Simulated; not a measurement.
RuW: single-point calculation

- system: RuW (P-6m2, 2 atoms in the cell)
- method: DFT PBEsol, scalar-relativistic, plane waves, PAW, no spin polarisation

The structure derives from a Materials Project entry.

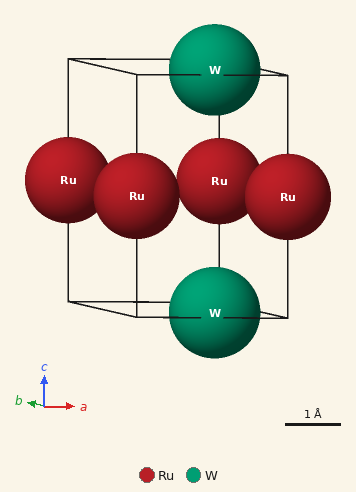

Figure 1. The structure (spheres-only view of the cell of the calculation, seen at an oblique angle).

Summary:

| quantity | value |
| --- | --- |
| outcome | converged |
| space group (tolerance 0.01 Å) | P-6m2 (187) |
| electrons treated | 30 |
| free energy | −16072.8698 eV |
| Fermi energy | 22.320 eV |
| gap on the k-point mesh | none (metallic) |
| pressure | −5.36 GPa |
| largest force (length of the vector) | under 0.001 eV/Å |
| hardware | 1 thread of an Arm (aarch64) CPU, shared host |
| wall time | 3.2 s |
| peak memory | 0.3 GiB |

Spin–orbit coupling is left out, which matters for W. The cell is under a tension of 5.4 GPa at this level, so it is not at its equilibrium volume.

Input file:
```yaml
crystal:
  lattice:
    - [2.7668085886, 0.0, 0.0]
    - [-1.3834042943, 2.3961265251, 0.0]
    - [0.0, 0.0, 4.46223994]
  atoms:
    - { symbol: Ru, position: [0.0, 0.0, 0.5] }
    - { symbol: W, position: [0.66666667, 0.33333333, 0.0] }
basis:
  ecutwfc: 420
kpoints:
  mp_grid: { grid: [9, 9, 4] }
hamiltonian:
  xc: pbesol
scf:
  occupations: { method: gaussian, width: 0.1 }
output:
  forces: true
  stress: true
  eigenvalues: true
```

Command:
```bash
dft run input.yaml --threads 1 --pin off --max-ram 1228MiB --backend cpu --events-out ev --progress --plain --runs-dir out
```

Log:
```
Engine: dft, aarch64-unknown-linux-gnu
Pseudopotentials: kind: paw
Pseudopotential: Ru, paw, valence charge 16, recommended cutoff 420 eV (normal), Ru.paw
Pseudopotential: W, paw, valence charge 14, recommended cutoff 420 eV (normal), W.paw
Functional definition: PBEsol
  exchange = pbesol_x
  correlation = pbesol_c
Crystal: 2 atoms, lattice volume = 29.583 Å³
Basis set: ecut = 420 eV, 579 PW (Γ), exchange–correlation on 40×40×60 points (8 copies of the dense FFT grid, shifted against one another)
Bands: 19, of which v1, the nominal top of the filled ones, is band 15 counted from 1 (14 counted from 0)
Symmetry: 12 space group operations
Space group: P-6m2 (ITA 187), of the structure as read, at distance tolerance 3.1e-5 Å
k-points: 36 of 324 (time reversal used)
Non-local potential: Ru, projectors of the file, l = 0: 3, l = 1: 2, l = 2: 2, l = 3: 1
Non-local potential: W, projectors of the file, l = 0: 3, l = 1: 2, l = 2: 2, l = 3: 1
PAW form: soft (Blöchl's): semilocal exchange-correlation on the pseudo side does not see the compensation charge
PAW frozen core: Ru, regenerated for the run's functional, and the local potential with it (the file was generated under x = pbe(κ = 0.804, μ = 0.2195149727645171), c = pbe(β = 0.06672455060314922))
PAW frozen core: W, regenerated for the run's functional, and the local potential with it (the file was generated under x = pbe(κ = 0.804, μ = 0.2195149727645171), c = pbe(β = 0.06672455060314922))
PAW one-centre angular grid: Ru, 590 points (default); XC on 64 Gauss nodes
PAW one-centre angular grid: W, 590 points (default); XC on 64 Gauss nodes
Initial density: superposition of atomic densities (neutral atoms: chi_scale 0, normalization atom), corrected by the library's trained network
Initial wavefunctions: pseudopotential atomic-orbital guess
Functional: x = pbesol(κ = 0.804, μ = 0.12345679012345678), c = pbesol(β = 0.046)
SCF iter   1: F=—  HF=-16072.885920 eV  |F-HF|=—  |Δ(HF+E_count)|=         —  Δρ=1.71e-2  dr2=1.39e-1  ethr=1.77e-3  ⟨swp⟩=5.0  Hψ=2803  notcnv=0
preconditioner: auto → none  [metal: Δε(μ)=0.074 eV  Ē_g=5.566 eV  σ=0.100 eV  W_gap=0.40  n_scr=8 (ndim 8)  ℏωp=25.5 eV  f_vac=0.000  D(μ)=2.03/eV (n_scr^D=22)  sad-step TF]
SCF iter   2: F=—  HF=-16072.879305 eV  |F-HF|=—  |Δ(HF+E_count)|=   6.62e-3  Δρ=1.16e-2  dr2=9.07e-2  ethr=4.62e-4  ⟨swp⟩=1.0  Hψ=972  notcnv=0
SCF iter   3: F=—  HF=-16072.869924 eV  |F-HF|=—  |Δ(HF+E_count)|=   9.38e-3  Δρ=1.59e-3  dr2=5.32e-4  ethr=3.02e-4  ⟨swp⟩=1.1  Hψ=684  notcnv=0
SCF iter   4: F=—  HF=-16072.869866 eV  |F-HF|=—  |Δ(HF+E_count)|=   5.75e-5  Δρ=4.81e-4  dr2=4.66e-5  ethr=1.77e-6  ⟨swp⟩=2.0  Hψ=1193  notcnv=0
SCF iter   5: F=—  HF=-16072.869845 eV  |F-HF|=—  |Δ(HF+E_count)|=   2.17e-5  Δρ=1.20e-4  dr2=2.80e-6  ethr=1.55e-7  ⟨swp⟩=2.0  Hψ=1159  notcnv=0
SCF iter   6: F=-16072.869844 eV  HF=-16072.869844 eV  |F-HF|=7.10e-9  |Δ(HF+E_count)|=   3.76e-7  Δρ=1.97e-5  dr2=4.36e-8  ethr=3.33e-10  ⟨swp⟩=3.8  Hψ=3236  notcnv=0
the search or the solves at the SCF's close seem to have found levels that the self-consistency loop had missed (the run counts 1). By its estimate they hold under 1e-12 electrons; where the run keeps them, the occupations were computed again with them
SCF 1 converged in 6 iterations: F = -16072.869844 eV  dr2 = 4.36e-8
  greatest PAW one-centre occupation: 1.000 electrons in one spin orbital (limit 2), on the W atom at site 1 (counted from 0), in its partial waves of l = 0
SCF converged after 6 iterations
Free energy (F): -16072.869844 eV
Harris-Foulkes:  -16072.869844 eV  (|F-HF|=7.10e-9)
Internal energy: -16072.857560 eV  (E = F + TS)
E sigma→0 (E₀):  -16072.863702 eV
Entropy (-TS):   -0.012285 eV (-6.142 meV/atom)
Fermi energy:    22.319751 eV
--- Per-component energies (eV) ---
  E_band       = -143.363013
  E_kinetic    = 964.261185
  E_local      = -1925.331202  (includes V_loc(G=0)·N_el)
  E_nonlocal   = 348.286284
  E_hartree    = 648.048099
  E_xc         = -454.575999
  E_vxc        = -477.186761  (∫ρ·V_xc dr)
  E_paw        = -11835.509924  (= ΣΔE_a)
  E_vpaw       = -349.485127  (= ΣTr[D̂ρ^β])
  E_aug_tail   = -0.000265  (compensation charges beyond the density's cutoff)
  E_ewald      = -3818.510825
  E_core_change = 0.475088  (= ΣΔE_core)
  E_smearing   = -0.012285  (= −TS)
  E_closure    = -0.000000  (closes the sum)
  Σ components = -16072.869844   (vs F -16072.869844, Δ=0.00e0)
--- Forces (eV/Å), atoms counted from 1 ---
  atom   1  Ru    -0.00000000     0.00000000     0.00000000
  atom   2  W      0.00000000    -0.00000000     0.00000000
  max |Σ_I F_I| component: 2.54e-17 eV/Å
--- Stress (GPa, compression-positive) ---
       -5.020566       0.000000       0.000000
        0.000000      -5.020566       0.000000
        0.000000       0.000000      -6.032248
  P = ⅓ Tr σ = -5.3578 GPa (-53.578 kbar)
--- Band table (eV; the first three rows and the last of 36) ---
  k-point 0: bands = ["-51.2252", "-50.1511", "-20.1767", "-19.8827", "-19.8827", "-15.5072", "-14.8537", "-14.8537", "13.7450", "16.6430", "20.3857", "20.3857", "20.8686", "21.9461", "21.9461", "22.2232", "22.2232", "23.4479", "26.0244"]
  k-point 1: bands = ["-51.2226", "-50.1541", "-20.1468", "-19.8822", "-19.8822", "-15.5553", "-14.8545", "-14.8545", "14.3653", "16.7501", "20.2628", "20.2628", "20.4603", "21.3859", "21.3859", "21.9801", "23.0765", "23.0765", "26.0419"]
  k-point 2: bands = ["-51.2201", "-50.1572", "-20.1163", "-19.8817", "-19.8817", "-15.6040", "-14.8554", "-14.8554", "15.3211", "16.6702", "19.8750", "20.2006", "20.2006", "20.7982", "21.0499", "21.0499", "23.7746", "23.7746", "25.9118"]
  k-point 35: bands = ["-51.1005", "-50.0651", "-20.3252", "-20.3017", "-20.0370", "-15.6806", "-15.6533", "-15.3685", "18.2295", "18.4317", "18.9271", "18.9483", "19.9725", "21.0023", "22.2952", "22.5401", "24.5988", "26.1852", "30.3658"]
```
